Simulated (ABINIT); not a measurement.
Related calculations, starting from BaTiO3 (P4mm).

```xyz
5
Lattice="3.9905 0.0000 0.0000 0.0000 3.9905 0.0000 0.0000 0.0000 4.0230" Properties=species:S:1:pos:R:3 pbc="T T T"
Ba    0.0000    0.0000    0.0000
Ti    1.9952    1.9952    2.1000
O     1.9952    1.9952    3.9385
O     1.9952    0.0000    1.9632
O     0.0000    1.9952    1.9632
```

The cell and positions come from the Crystallography Open Database and are kept as given unless a step says otherwise. Spin-orbit coupling is left out unless a run names it.

One G0W0 run on PBE (2×2×2 mesh, 120 bands, screening to 106.1 eV, Godby-Needs plasmon pole) corrected all points of the mesh. The rows give the lowest empty level at some of them and its correction, each set counted from its own valence top. Program: ABINIT 10.8.3.

```tsv
k point	PBE level (eV)	correction (eV)
Γ	1.851	1.484
(0.000, 0.000, 0.500)	2.002	1.558
(0.500, 0.000, 0.000)	2.342	1.571
(0.500, 0.500, 0.000)	3.663	1.736
(0.500, 0.500, 0.500)	4.247	1.717
```

**Question.** Fit the values against the PBE level by a straight line and predict the withheld point, (0.500, 0.000, 0.500) (PBE level = 3.602). How good is the prediction?

Least squares: the means are x = 2.821 and y = 1.613 eV; Σ(x − x̄)(y − ȳ) = 0.4421 and Σ(x − x̄)² = 4.584, so the slope is 0.09645.

correction: 1.341 +0.0964 x eV, with an r.m.s. residual of 0.031 eV. It predicts 1.688 eV; the run gave 1.699 eV, a miss of +0.011 eV, 4 % of the range of the series. The prediction is good.

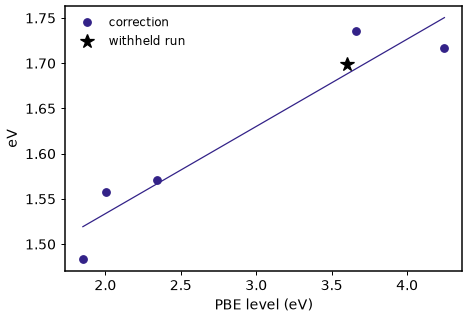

The fit and the withheld run.

A rigid shift has slope zero. Here the lowest empty band is stretched by 9.6 %, and over these points the correction spans 0.25 eV.

Limits: not at the basis limit; no spin-orbit coupling; coarse k mesh.

Measured cost of this study's runs, whether or not they are used above (ABINIT, PBE, BaTiO3, 5 atoms, cutoff 38 Ha), on shared hosts:

| run | k-mesh | bands | screening cutoff | frequencies | hardware | wall time |
| --- | --- | --- | --- | --- | --- | --- |
| SCF | 6×6×6 | – | – | – | 8 MPI ranks of Arm Neoverse V2 | 36 s |
| states at fixed density | 2×2×2 | 132 | – | – | 6 MPI ranks of Arm Neoverse V2 | 22 s |
| screening | 2×2×2 | 120 | 3.9 Ha | plasmon pole | 8 MPI ranks of Arm Neoverse V2 | 9.8 s |
| G0W0 self-energy | 2×2×2 | 120 | 3.9 Ha | plasmon pole | 8 MPI ranks of Arm Neoverse V2 | 15 s |

Each time is that of one step. Some steps read the files of earlier runs, which need not all be listed here.

[Paths, hosts, dates, memory and timing lines, banners, echoed tables and standing remarks are left out of the program output.]

[Logs are printed without paths, hosts, clocks, repeated set-up lines and the standing remarks that a program may print on its own settings, such as how far it seeks lower states.]

[Runs of the session that timed out or met a known fault of the program may be left out.]

[Hosts, paths, dates, database ids (printed as entryN), source tags and the programs' standing remarks are cut or masked in the printed files.]

[G0W0 gaps are taken among the corrected bands and points alone; a level outside them can change the order at an edge.]

[Where the unnamed code stands beside ABINIT at settings called matched, ABINIT's density can come from a denser mesh and the files from another edition; pairs whose starting gaps differed by over 0.03 eV were left out, so agreement reads better than it is.]
